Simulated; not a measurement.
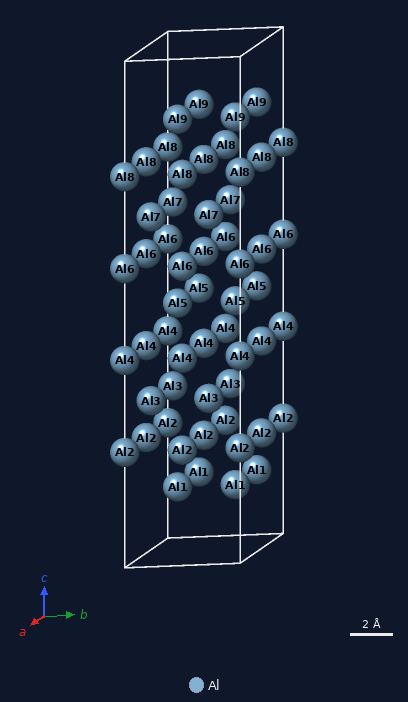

Fig. 1: The input geometry (spheres-only view of the 2 × 2 repeat of the cell, with the vacuum cut short, seen slightly off an axis; atoms are numbered from 1 in the order of the input).

## Single-point calculation of Al

The run: single-point calculation of Al (slab, 9 atoms in the cell). Method and program: DFT, r2SCAN, plane waves, PAW, no spin polarisation.

The structure derives from a Materials Project entry. Figures and captions count atoms from 1; the log counts them from 0 in places.

The input
```yaml
crystal:
  lattice:
    - [2.8221979706, 0.0, 0.0]
    - [-1.4110989853, 2.4440951371, 0.0]
    - [0.0, 0.0, 33.5241186671]
  atoms:
    - { symbol: Al, position: [0.3333333333, 0.6666666667, 0.2237195279] }
    - { symbol: Al, position: [0.0, 0.0, 0.2927896459] }
    - { symbol: Al, position: [0.6666666667, 0.3333333333, 0.3618597639] }
    - { symbol: Al, position: [0.0, 0.0, 0.430929882] }
    - { symbol: Al, position: [0.3333333333, 0.6666666667, 0.5] }
    - { symbol: Al, position: [0.0, 0.0, 0.569070118] }
    - { symbol: Al, position: [0.6666666667, 0.3333333333, 0.6381402361] }
    - { symbol: Al, position: [0.0, 0.0, 0.7072103541] }
    - { symbol: Al, position: [0.3333333333, 0.6666666667, 0.7762804721] }
basis:
  ecutwfc: "400 eV"
kpoints:
  mp_grid: { grid: [15, 15, 1] }
hamiltonian:
  xc: r2scan
scf:
  occupations: { method: gaussian, width: 0.1 }
  mixing: { preconditioner: resta }
output:
  forces: true
  eigenvalues: true
  stress: true
efield:
  axis: 3
  dipole_correction: true
  ramp_width: 0.04
```

Machine: 1 thread of Intel Xeon @ 2.50GHz (Skylake/Cascade Lake), 189 GiB of memory available, shared host.

Command:
```bash
dft run input.yaml --threads 1 --pin off --max-ram 2560MiB --backend cpu --events-out ev --progress --plain --runs-dir out
```

Output
```
Warning: basis.ecutwfc = 400 eV is below the records' recommended 500 eV, and the density's cutoff is lower with it unless basis.ecutrho_ratio is high enough to keep the records' density cutoff: compare with a run at a higher cutoff
Engine: dft, x86_64-unknown-linux-gnu
Pseudopotentials: kind: paw
Pseudopotential: Al, paw, valence charge 3, recommended cutoff 500 eV (meta_gga), Al.paw
Functional definition: r2SCAN
  parameter k0 = 0.174
  parameter k1 = 0.065
  parameter a1 = 4.9479
  exchange = r2scan_x(k0 = k0, k1 = k1, a1 = a1)
  correlation = r2scan_c
Crystal: 9 atoms, lattice volume = 231.240 Å³
Basis set: ecut = 400 eV, 4195 PW (Γ), exchange–correlation on 80×80×900 points (64 copies of the dense FFT grid, shifted against one another)
Bands: 23, of which v1, the nominal top of the filled ones, is band 14 counted from 1 (13 counted from 0)
Symmetry: 6 space group operations
k-points: 27 of 225 (time reversal used)
Non-local potential: Al, projectors of the file, l = 0: 2, l = 1: 2, l = 2: 1
PAW form: soft (Blöchl's): semilocal exchange-correlation on the pseudo side does not see the compensation charge
PAW frozen core: Al, regenerated for the run's functional (the file was generated under x = pbe(κ = 0.804, μ = 0.2195149727645171), c = pbe(β = 0.06672455060314922))
PAW one-centre angular grid: Al, 302 points (default); XC on 160 Gauss nodes
Initial density: superposition of atomic densities (neutral atoms: chi_scale 0, normalization atom), corrected by the library's trained network
Initial wavefunctions: pseudopotential atomic-orbital guess
Functional: x = r2scan, c = r2scan; τ floored in thin density (d = 2e-4 eV/Å³)
SCF iter   1: F=—  HF=-4862.765567 eV  |F-HF|=—  |Δ(HF+E_count)|=         —  Δρ=3.16e-3  dr2=3.56e-1  dr2_τ=4.08e-2  ethr=1.77e-3  p=0.000 e·Å  D=7.29e-14 V/Å  ΔV_dip=-0.00 eV  dr2_dipole=2.58e-8  V_vac-E_F(+/−)=4.03/4.03 eV  ⟨swp⟩=11.5  Hψ=4744  notcnv=0  defer=1
efield: sawtooth ramp at fractional position 0.9800 (placed from the atoms, in the widest stretch of the axis that holds none; the zero of the levels goes with the place), width 0.0400; the density the first Hamiltonian is built on has a dipole p = 0.000 e·Å; the dipole correction subtracts the counter field D = 7.29e-14 V/Å, which shifts the + side's vacuum level by -0.00 eV against the − side's; the planar-averaged density in the ramp window peaks in size at 2.6e-5 e/Å³
preconditioner: resta → none: no Penn estimate of ε∞ (the spectrum reads as a metal's), so the residual is mixed unfiltered; type scf.mixing.eps_inf to filter at a value of your own  [metal: Δε(μ)=0.091 eV  Ē_g=7.616 eV  σ=0.100 eV  W_gap=0.41  ℏωp=12.7 eV]
SCF iter   2: F=—  HF=-4866.216248 eV  |F-HF|=—  |Δ(HF+E_count)|=    3.45e0  Δρ=2.59e-2  dr2=1.71e2  dr2_τ=1.77e-2  ethr=1.32e-3  p=0.000 e·Å  D=1.00e-4 V/Å  ΔV_dip=-0.00 eV  dr2_dipole=1.34e-3  V_vac-E_F(+/−)=1.63/1.63 eV  ⟨swp⟩=4.2  Hψ=1418  notcnv=0  defer=83  κ⁻¹=1.0e0(r=1)
SCF iter   3: F=—  HF=-4862.873763 eV  |F-HF|=—  |Δ(HF+E_count)|=    3.34e0  Δρ=3.94e-3  dr2=1.00e0  dr2_τ=4.13e-4  ethr=1.32e-3  p=-0.001 e·Å  D=-8.38e-4 V/Å  ΔV_dip=0.03 eV  dr2_dipole=1.91e-2  V_vac-E_F(+/−)=3.82/3.80 eV  ⟨swp⟩=3.5  Hψ=1438  notcnv=0  defer=80  κ⁻¹=1.6e-3(r=2)
SCF iter   4: F=—  HF=-4862.871063 eV  |F-HF|=—  |Δ(HF+E_count)|=   2.70e-3  Δρ=3.69e-3  dr2=4.90e0  dr2_τ=3.18e-4  ethr=1.32e-3  p=0.019 e·Å  D=1.49e-2 V/Å  ΔV_dip=-0.50 eV  dr2_dipole=5.58e0  V_vac-E_F(+/−)=3.80/4.30 eV  ⟨swp⟩=2.7  Hψ=921  notcnv=0  defer=80  κ⁻¹=1.3e-3(r=3)
SCF iter   5: F=—  HF=-4862.827178 eV  |F-HF|=—  |Δ(HF+E_count)|=   4.39e-2  Δρ=2.26e-3  dr2=7.98e-1  dr2_τ=9.27e-5  ethr=1.32e-3  p=-0.007 e·Å  D=-5.76e-3 V/Å  ΔV_dip=0.19 eV  dr2_dipole=8.44e-1  V_vac-E_F(+/−)=4.17/3.97 eV  ⟨swp⟩=2.1  Hψ=691  notcnv=0  defer=81  κ⁻¹=4.3e-5(r=4)
SCF iter   6: F=—  HF=-4862.815844 eV  |F-HF|=—  |Δ(HF+E_count)|=   1.13e-2  Δρ=9.75e-4  dr2=1.01e-2  dr2_τ=1.49e-5  ethr=1.32e-3  p=0.000 e·Å  D=1.55e-4 V/Å  ΔV_dip=-0.01 eV  dr2_dipole=1.83e-4  V_vac-E_F(+/−)=4.08/4.08 eV  ⟨swp⟩=1.2  Hψ=667  notcnv=0  defer=82  κ⁻¹=2.4e-5(r=5)
SCF iter   7: F=—  HF=-4862.815308 eV  |F-HF|=—  |Δ(HF+E_count)|=   5.36e-4  Δρ=5.93e-4  dr2=1.19e-2  dr2_τ=5.38e-6  ethr=3.73e-5  p=-0.002 e·Å  D=-1.26e-3 V/Å  ΔV_dip=0.04 eV  dr2_dipole=2.68e-4  V_vac-E_F(+/−)=4.05/4.01 eV  ⟨swp⟩=2.1  Hψ=759  notcnv=0  defer=81  κ⁻¹=1.5e-5(r=6)
SCF iter   8: F=—  HF=-4862.816693 eV  |F-HF|=—  |Δ(HF+E_count)|=   1.39e-3  Δρ=7.27e-4  dr2=4.02e-2  dr2_τ=1.24e-5  ethr=3.73e-5  p=0.003 e·Å  D=2.66e-3 V/Å  ΔV_dip=-0.09 eV  dr2_dipole=2.56e-3  V_vac-E_F(+/−)=3.99/4.08 eV  ⟨swp⟩=1.7  Hψ=608  notcnv=0  defer=81  κ⁻¹=3.8e-6(r=7)
SCF iter   9: F=—  HF=-4862.814873 eV  |F-HF|=—  |Δ(HF+E_count)|=   1.82e-3  Δρ=6.01e-5  dr2=1.07e-4  dr2_τ=1.57e-7  ethr=3.73e-5  p=-0.000 e·Å  D=-1.28e-4 V/Å  ΔV_dip=0.00 eV  dr2_dipole=2.59e-5  V_vac-E_F(+/−)=4.05/4.05 eV  ⟨swp⟩=1.8  Hψ=618  notcnv=0  defer=81  κ⁻¹=3.8e-7(r=8)
SCF iter  10: F=—  HF=-4862.814889 eV  |F-HF|=—  |Δ(HF+E_count)|=   1.63e-5  Δρ=5.51e-5  dr2=1.22e-4  dr2_τ=9.96e-8  ethr=3.97e-7  p=0.000 e·Å  D=2.26e-4 V/Å  ΔV_dip=-0.01 eV  dr2_dipole=5.32e-7  V_vac-E_F(+/−)=4.05/4.06 eV  ⟨swp⟩=2.3  Hψ=771  notcnv=0  defer=81  κ⁻¹=3.9e-7(r=8)
SCF iter  11: F=—  HF=-4862.814878 eV  |F-HF|=—  |Δ(HF+E_count)|=   1.15e-5  Δρ=1.54e-5  dr2=4.27e-6  dr2_τ=7.05e-9  ethr=3.97e-7  p=-0.000 e·Å  D=-2.87e-5 V/Å  ΔV_dip=0.00 eV  dr2_dipole=2.15e-7  V_vac-E_F(+/−)=4.05/4.05 eV  ⟨swp⟩=1.9  Hψ=653  notcnv=0  defer=81  κ⁻¹=2.3e-7(r=8)
SCF iter  12: F=—  HF=-4862.814863 eV  |F-HF|=—  |Δ(HF+E_count)|=   1.46e-5  Δρ=7.82e-6  dr2=5.68e-6  dr2_τ=1.22e-9  ethr=1.58e-8  p=-0.000 e·Å  D=-8.88e-6 V/Å  ΔV_dip=0.00 eV  dr2_dipole=5.62e-11  V_vac-E_F(+/−)=4.05/4.05 eV  ⟨swp⟩=2.1  Hψ=858  notcnv=0  defer=82  κ⁻¹=1.6e-7(r=8)
SCF iter  13: F=—  HF=-4862.814864 eV  |F-HF|=—  |Δ(HF+E_count)|=   9.76e-7  Δρ=1.61e-5  dr2=5.43e-5  dr2_τ=6.06e-9  ethr=1.58e-8  p=-0.000 e·Å  D=-6.29e-6 V/Å  ΔV_dip=0.00 eV  dr2_dipole=6.68e-8  V_vac-E_F(+/−)=4.05/4.05 eV  ⟨swp⟩=1.3  Hψ=565  notcnv=0  defer=82  κ⁻¹=1.5e-6(r=8)
SCF iter  14: F=—  HF=-4862.814863 eV  |F-HF|=—  |Δ(HF+E_count)|=   9.80e-7  Δρ=3.65e-6  dr2=1.14e-7  dr2_τ=1.58e-10  ethr=3.70e-10  p=0.000 e·Å  D=2.41e-6 V/Å  ΔV_dip=-0.00 eV  dr2_dipole=4.91e-8  V_vac-E_F(+/−)=4.05/4.05 eV  ⟨swp⟩=14.5  Hψ=3628  notcnv=0  κ⁻¹=3.8e-7(r=8)
SCF iter  15: F=—  HF=-4862.814864 eV  |F-HF|=—  |Δ(HF+E_count)|=   6.35e-7  Δρ=1.14e-5  dr2=5.66e-5  dr2_τ=3.46e-9  ethr=3.70e-10  p=0.000 e·Å  D=4.69e-5 V/Å  ΔV_dip=-0.00 eV  dr2_dipole=6.45e-5  V_vac-E_F(+/−)=4.05/4.05 eV  ⟨swp⟩=6.4  Hψ=2183  notcnv=0  κ⁻¹=5.8e-7(r=8)
SCF iter  16: F=-4862.814863 eV  HF=-4862.814863 eV  |F-HF|=7.58e-8  |Δ(HF+E_count)|=   5.91e-7  Δρ=1.78e-6  dr2=5.20e-8  dr2_τ=5.05e-11  ethr=3.70e-10  p=-0.000 e·Å  D=-4.60e-6 V/Å  ΔV_dip=0.00 eV  dr2_dipole=4.01e-8  V_vac-E_F(+/−)=4.05/4.05 eV  ⟨swp⟩=4.3  Hψ=2120  notcnv=0
SCF 1 converged in 16 iterations: F = -4862.814863 eV  dr2 = 5.20e-8
  greatest PAW one-centre occupation: 0.451 electrons in one spin orbital (limit 2), on the Al atom at site 0 (counted from 0), in its partial waves of l = 0
```

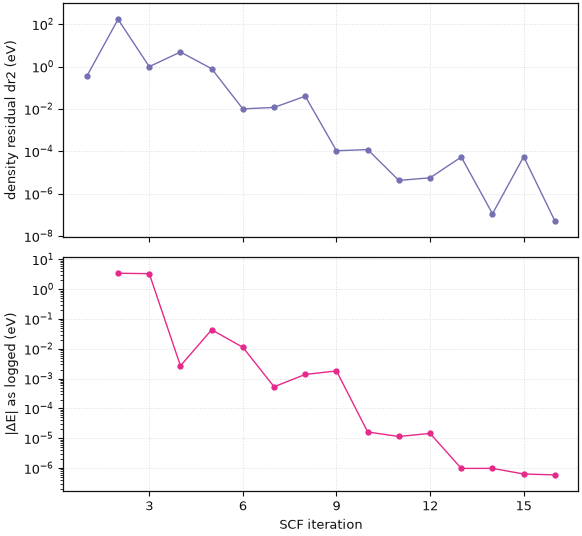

Fig. 2: Convergence of the self-consistent field: density residual dr2 and size of the energy change against the SCF iteration. The residual falls unevenly and jumps up by a factor of two or more 5 times on the way down.

```
SCF converged after 16 iterations
Stability not checked: this state was not tested for a lower state beside it, because the mixer in use, unlike msr1, does not test its closes by its own steps (another_mixer; see scf.mixing.algorithm and scf.lower_state_search)
Free energy (F): -4862.814863 eV
Harris-Foulkes:  -4862.814863 eV  (|F-HF|=7.58e-8)
Internal energy: -4862.799662 eV  (E = F + TS)
E sigma→0 (E₀):  -4862.807263 eV
Entropy (-TS):   -0.015201 eV (-1.689 meV/atom)
Fermi energy:    3.686385 eV
Dipole field:    D = 0.000246 V/Å  (p = 0.000314 e·Å, saw-weighted, corrected)
Work function:   Φ+ = 4.0459 eV   Φ− = 4.0542 eV
Levels:          The Fermi level and band energies are counted from a zero that moves with the ramp; work functions are not
--- Per-component energies (eV) ---
  E_band       = -27.433627
  E_kinetic    = 207.319909
  E_local      = -7582.169246  (includes V_loc(G=0)·N_el)
  E_nonlocal   = 87.121914
  E_hartree    = 3779.575491
  E_xc         = -329.707023
  E_vxc        = -279.294884  (∫ρ·V_xc dr)
  E_paw        = -4257.862084  (= ΣΔE_a)
  E_vpaw       = -30.574310  (= ΣTr[D̂ρ^β])
  E_aug_tail   = -0.000018  (compensation charges beyond the density's cutoff)
  E_vtau       = 11.009328  (kinetic-family band-sum trace: ∫τ·v_τ [+ j·A + Jᵃ·Aᵃ] dr)
  E_efield     = 0.000000  (sawtooth field / dipole correction)
  E_vefield    = 0.000000  (∫n·V_field dr)
  E_ewald      = 3233.462367
  E_core_change = -0.540972  (= ΣΔE_core)
  E_smearing   = -0.015201  (= −TS)
  E_closure    = 0.000000  (closes the sum)
  Σ components = -4862.814863   (vs F -4862.814863, Δ=0.00e0)
--- Forces (eV/Å), atoms counted from 1 ---
  atom   1  Al     0.00000000     0.00000000    -0.00828062
  atom   2  Al     0.00000000    -0.00000000     0.03288787
  atom   3  Al    -0.00000000    -0.00000000    -0.03143142
  atom   4  Al     0.00000000     0.00000000     0.02636055
  atom   5  Al    -0.00000000     0.00000000     0.00003781
  atom   6  Al    -0.00000000     0.00000000    -0.02642754
  atom   7  Al     0.00000000    -0.00000000     0.03142150
  atom   8  Al    -0.00000000    -0.00000000    -0.03283499
  atom   9  Al     0.00000000     0.00000000     0.00825591
  max |Σ_I F_I| component: 1.09e-5 eV/Å
--- Stress (GPa, compression-positive) ---
       -0.855300       0.000000       0.000000
        0.000000      -0.855300       0.000000
        0.000000       0.000000      -0.094428
  P = ⅓ Tr σ = -0.6017 GPa (-6.017 kbar)
--- Band table (eV; the first three rows and the last of 27) ---
  k-point 0: bands = ["-8.3223", "-8.0641", "-7.6583", "-7.0837", "-6.3610", "-5.4804", "-4.4562", "-3.2808", "-1.8990", "-0.8071", "0.8485", "2.4559", "4.0944", "5.6869", "6.9861", "7.8772", "8.0036", "9.4531", "9.5378", "11.5235", "11.6082", "13.9443", "13.9467"]
  k-point 1: bands = ["-8.2055", "-7.9475", "-7.5420", "-6.9678", "-6.2456", "-5.3655", "-4.3421", "-3.1674", "-1.7858", "-0.6971", "0.9579", "2.5636", "4.2000", "5.7907", "7.0903", "7.9839", "8.1098", "9.5528", "9.6349", "11.6024", "11.6833", "13.2531", "13.4425"]
  k-point 2: bands = ["-7.8558", "-7.5983", "-7.1936", "-6.6206", "-5.8999", "-5.0217", "-4.0003", "-2.8281", "-1.4474", "-0.3667", "1.2847", "2.8841", "4.5123", "6.0949", "7.3904", "8.2973", "8.4172", "9.7947", "9.8686", "10.6547", "10.7695", "11.0666", "11.6603"]
  k-point 26: bands = ["0.1210", "0.1553", "0.1587", "0.3193", "0.3581", "0.4567", "0.6694", "0.7043", "0.8154", "1.1357", "1.1882", "1.3540", "1.4435", "2.3960", "2.4573", "2.8867", "2.9888", "3.3192", "3.3301", "4.2156", "4.8743", "5.3004", "5.3960"]
```

Key numbers

```json
{"quantity": "outcome", "value": "converged"}
{"quantity": "electrons treated", "value": "27"}
{"quantity": "free energy", "value": "−4862.8149 eV"}
{"quantity": "Fermi energy", "value": "3.686 eV"}
{"quantity": "gap on the k-point mesh", "value": "none (metallic)"}
{"quantity": "largest force (length of the vector)", "value": "0.033 eV/Å"}
{"quantity": "wall time", "value": "66 s"}
{"quantity": "peak memory", "value": "0.73 GiB"}
```

Settings chosen away from the usual ones: basis.ecutwfc set to 400 eV (from 500); scf.mixing.preconditioner set to resta; kpoints.mp_grid.grid set to [15, 15, 1] (from [12, 12, 1]). These settings are looser than, or depart from, a standard set-up, so the numbers are not reference values for this system. The program warns: the cutoff is below the recommended one.
